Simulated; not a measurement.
Single-point calculation, with input and output: CaZn2P2

CaZn2P2 (5 atoms in the cell), computed with DFT PBE, scalar-relativistic, plane waves, PAW, no spin polarisation.

The structure derives from an entry of the Crystallography Open Database. Figures and captions count atoms from 1; the log counts them from 0 in places.

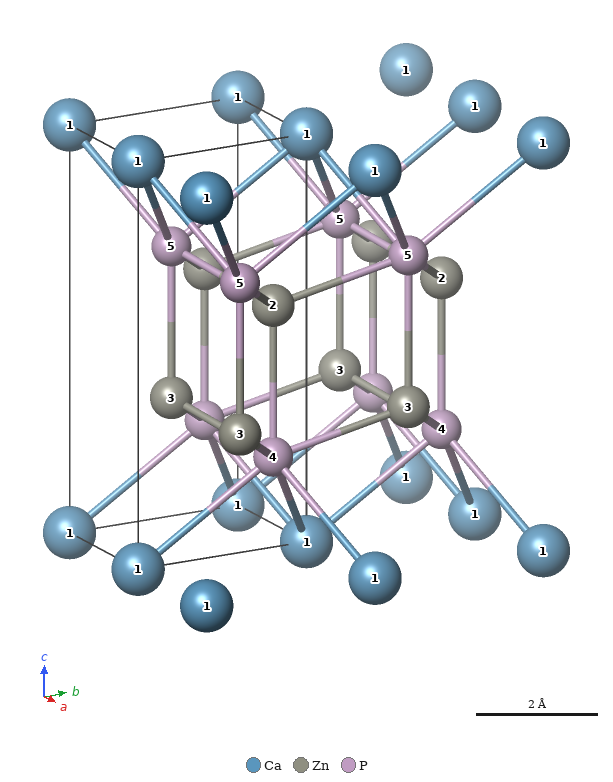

The structure as given in the input (ball-and-stick view of the cell of the calculation, repeated 2 × 2 × 1, seen slightly off an axis; atoms are numbered from 1 in the order of the input). An atom can appear more than once, as a periodic image.

Results in brief:

| quantity | value |
| --- | --- |
| outcome | converged |
| space group (tolerance 0.01 Å) | P-3m1 (164) |
| electrons treated | 44 |
| free energy | −9969.8771 eV |
| Fermi energy | 8.800 eV |
| gap on the k-point mesh | 0.92 eV |
| largest force (length of the vector) | 0.066 eV/Å |
| hardware | 2 threads of Arm Neoverse N1, 98 GiB of memory available, shared host |
| wall time | 10 s (CPU time 19 s) |
| peak memory | 0.43 GiB |

Input file:
```yaml
crystal:
  lattice:
    - [4.038, 0.0, 0.0]
    - [-2.019, 3.4970105805, 0.0]
    - [0.0, 0.0, 6.836]
  atoms:
    - { symbol: Ca, position: [0.0, 0.0, 0.0] }
    - { symbol: Zn, position: [0.3333333333, 0.6666666667, 0.6318] }
    - { symbol: Zn, position: [0.6666666667, 0.3333333333, 0.3682] }
    - { symbol: P, position: [0.3333333333, 0.6666666667, 0.2606] }
    - { symbol: P, position: [0.6666666667, 0.3333333333, 0.7394] }
basis:
  ecutwfc: 420
  fft_grid_basis: typed
kpoints:
  mp_grid: { grid: [9, 9, 6] }
hamiltonian:
  xc: pbe
  pseudopotentials: { kind: paw }
scf:
  occupations: { method: gaussian, width: 0.05 }
  n_extra_bands: 6
output:
  forces: true
  stress: false
  eigenvalues: true
  bader: false
  write_density: false
  volumetric_format: npy
  band_densities:
    - { e_range: [-1.06, -0.45] }
    - { e_range: [0.45, 1.06] }
    - { e_range: [-6.02, -4.15] }
    - { e_range: [-4.15, -2.3] }
    - { e_range: [-6.03, -0.43] }
    - { e_range: [-7.95, -7.11] }
    - { e_range: [-12.26, -10.55] }
  dos:
    e_range: [-30, 8]
    de: 0.02
    method: { smearing: { sigma: 0.03, scheme: gaussian } }
    projected: { site_lists: { Ca: [Ca], P: [P], Zn: [Zn] } }
checkpoint:
  read: start.run
  write: ck
  compress: false
  write_wavefunctions: false
  write_every: 100000
```

Launched with:
```bash
dft run input.yaml --threads 2 --pin off --max-ram 4096MiB --backend cpu --events-out ev --progress --plain --runs-dir out
```

Log:
```
scf.n_extra_bands = 6 over 22 filled bands (N_el = 44.0): the run solves 28 bands
Engine: dft, aarch64-unknown-linux-gnu
Pseudopotentials: kind: paw
Pseudopotential: Ca, paw, valence charge 10, recommended cutoff 420 eV (normal), Ca.paw
Pseudopotential: Zn, paw, valence charge 12, recommended cutoff 420 eV (normal), Zn.paw
Pseudopotential: P, paw, valence charge 5, recommended cutoff 420 eV (normal), P.paw
Functional definition: PBE
  parameter kappa = 0.804
  parameter beta = 0.06672455060314922
  exchange = pbe_x(kappa = kappa, mu = beta*pi^2/3)
  correlation = pbe_c(beta = beta)
Crystal: 5 atoms, lattice volume = 96.531 Å³
Basis set: ecut = 420 eV, 1883 PW (Γ), exchange–correlation on 54×54×96 points (8 copies of the dense FFT grid, shifted against one another)
Bands: 28, of which v1, the nominal top of the filled ones, is band 22 counted from 1 (21 counted from 0)
Symmetry: 12 space group operations
Space group: P-3m1 (ITA 164), of the structure as read, at distance tolerance 4.6e-5 Å
k-points: 62 of 486
Non-local potential: Ca, projectors of the file, l = 0: 3, l = 1: 2, l = 2: 2
Non-local potential: Zn, projectors of the file, l = 0: 2, l = 1: 2, l = 2: 3, l = 3: 1
Non-local potential: P, projectors of the file, l = 0: 2, l = 1: 2, l = 2: 2
PAW form: soft (Blöchl's): semilocal exchange-correlation on the pseudo side does not see the compensation charge
PAW one-centre angular grid: Ca, 110 points (default); XC on 64 Gauss nodes
PAW one-centre angular grid: Zn, 590 points (default); XC on 64 Gauss nodes
PAW one-centre angular grid: P, 110 points (default); XC on 64 Gauss nodes
Initial density: read from a saved state, or passed on in memory by an earlier SCF of this step, an earlier step, the calling program or the single point that the run made first
Stability of the state it starts from, as read at its close in the unpolarized treatment: not read negative (Ritz values of 1 − χ₀K, real part plus size of imaginary part, from 0.99 to 1.4, by its mixing steps under the symmetry group of the SCF that read it)
Initial wavefunctions: pseudopotential atomic-orbital guess
Functional: x = pbe(κ = 0.804, μ = 0.2195149727645171), c = pbe(β = 0.06672455060314922)
iter 1 solved again at ethr=4.08e-7 eV; its pass at ethr=3.10e-3 eV (dr2=1.80e-4 eV) is discarded
SCF iter   1: F=—  HF=-9969.877143 eV  |F-HF|=—  |Δ(HF+E_count)|=         —  Δρ=5.28e-6  dr2=3.66e-8  ethr=4.08e-7  ⟨swp⟩=3.3  Hψ=14714  notcnv=0
eigensolver tolerance schedule: the retry pair's looser diagonalisation over-reported the residual by 4912.22 of it (diagonalisation noise at 1.83 of the residual, at the tolerance the schedule requests for it); recorded, not acted on — ethr = c·dr2/N_el stays at c = 1.0e-1
preconditioner: auto → Resta (q_TF=auto, 2.393 Å⁻¹)  ε∞=5.5  [insulator: Δε(μ)=0.916 eV  Ē_g=11.547 eV  σ=0.050 eV  W_gap=1.00  n_scr=22 (ndim 8)  ℏωp=24.5 eV  f_vac=0.007  D(μ)=0.00/eV (n_scr^D=0)  ε∞_Penn≈5.5]
SCF iter   2: F=—  HF=-9969.877144 eV  |F-HF|=—  |Δ(HF+E_count)|=   1.33e-6  Δρ=3.28e-6  dr2=1.79e-8  ethr=8.31e-11  ⟨swp⟩=8.9  Hψ=8914  notcnv=0
SCF iter   3: F=-9969.877144 eV  HF=-9969.877144 eV  |F-HF|=3.75e-9  |Δ(HF+E_count)|=   1.88e-8  Δρ=2.63e-6  dr2=7.71e-9  ethr=4.06e-11  ⟨swp⟩=2.6  Hψ=5553  notcnv=0
SCF 1 converged in 3 iterations: F = -9969.877144 eV  dr2 = 7.71e-9
  greatest PAW one-centre occupation: 0.995 electrons in one spin orbital (limit 2), on the Ca atom at site 0 (counted from 0), in its partial waves of l = 0
SCF converged after 3 iterations
Free energy (F): -9969.877144 eV
Harris-Foulkes:  -9969.877144 eV  (|F-HF|=3.75e-9)
Internal energy: -9969.877144 eV  (E = F + TS)
E sigma→0 (E₀):  -9969.877144 eV
Fermi energy:    8.800213 eV
--- Per-component energies (eV) ---
  E_band       = -64.516532
  E_kinetic    = 681.605609
  E_local      = -4629.861127  (includes V_loc(G=0)·N_el)
  E_nonlocal   = 1356.279873
  E_hartree    = 1897.733176
  E_xc         = -536.549499
  E_vxc        = -399.235944  (∫ρ·V_xc dr)
  E_paw        = -5650.079354  (= ΣΔE_a)
  E_vpaw       = -868.767744  (= ΣTr[D̂ρ^β])
  E_aug_tail   = -0.000749  (compensation charges beyond the density's cutoff)
  E_ewald      = -3089.005072
  E_smearing   = -0.000000  (= −TS)
  E_closure    = -0.000000  (closes the sum)
  Σ components = -9969.877144   (vs F -9969.877144, Δ=0.00e0)
--- Forces (eV/Å), atoms counted from 1 ---
  atom   1  Ca     0.00000000    -0.00000000     0.00000000
  atom   2  Zn     0.00000000    -0.00000000     0.04838467
  atom   3  Zn     0.00000000     0.00000000    -0.04838467
  atom   4  P      0.00000000    -0.00000000     0.06602483
  atom   5  P      0.00000000     0.00000000    -0.06602483
  max |Σ_I F_I| component: 2.24e-30 eV/Å
--- Band table (eV; the first three rows and the last of 62) ---
  k-point 0: bands = ["-32.4194", "-13.5010", "-13.4149", "-13.4149", "-3.4275", "-2.1414", "0.9078", "0.9078", "0.9736", "0.9736", "1.2218", "1.2218", "1.2526", "1.3318", "1.4652", "1.4652", "2.9728", "7.0264", "7.0264", "8.2514", "8.3439", "8.3439", "9.3572", "10.0378", "10.6172", "11.0627", "11.0627", "11.8960"]
  k-point 1: bands = ["-32.4194", "-13.5012", "-13.4149", "-13.4149", "-3.3750", "-2.2253", "0.9058", "0.9058", "0.9748", "0.9748", "1.1616", "1.2236", "1.2236", "1.3476", "1.4640", "1.4640", "3.2420", "7.0895", "7.0895", "7.6433", "8.2080", "8.2080", "9.3671", "10.5163", "10.7865", "11.1360", "11.1360", "11.9104"]
  k-point 2: bands = ["-32.4194", "-13.5015", "-13.4149", "-13.4149", "-3.2419", "-2.4195", "0.9019", "0.9019", "0.9770", "0.9770", "1.0435", "1.2272", "1.2272", "1.3541", "1.4615", "1.4615", "3.8428", "6.6954", "7.2722", "7.2722", "7.8979", "7.8979", "9.3967", "10.5628", "11.1467", "11.1467", "11.7889", "12.2429"]
  k-point 61: bands = ["-32.4116", "-13.4863", "-13.4863", "-13.4724", "-1.8737", "-1.8737", "1.0599", "1.0630", "1.0630", "1.1246", "1.1495", "1.2407", "1.2407", "1.3682", "1.6345", "1.6345", "3.1863", "3.1863", "4.3337", "5.4118", "6.4656", "6.4656", "10.4460", "10.4460", "12.3408", "12.8287", "12.8415", "12.8415"]
--- Band densities, each state counted as filled ---
  window                                       electrons  max residual (eV)  cut levels
  e_range: [-1.06, -0.45]                       0.242798             2.1e-6           0
  e_range: [0.45, 1.06]                         0.370370             1.9e-4           0
  e_range: [-6.02, -4.15]                       3.777778             2.3e-6           0
  e_range: [-4.15, -2.3]                        4.522634             2.3e-6           0
  e_range: [-6.03, -0.43]                      12.000000             2.3e-6           0
  e_range: [-7.95, -7.11]                      20.000000             2.3e-6           0
  e_range: [-12.26, -10.55]                     4.000000             1.5e-6           0
```

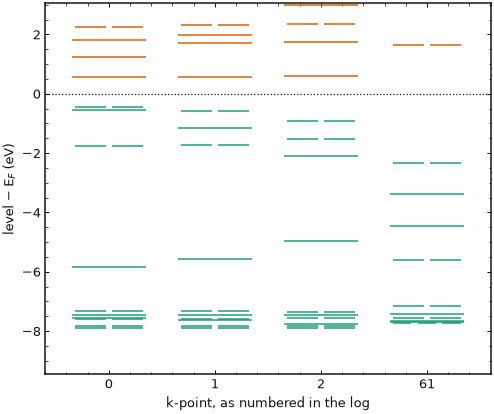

Kohn–Sham levels near the Fermi level (dotted) at the few k-points that the log prints; levels within 0.02 eV of each other stand side by side. Among these points the highest filled and lowest empty levels are 1.01 eV apart; the gap on the full mesh, 0.92 eV, has an edge at a point that isn't printed.
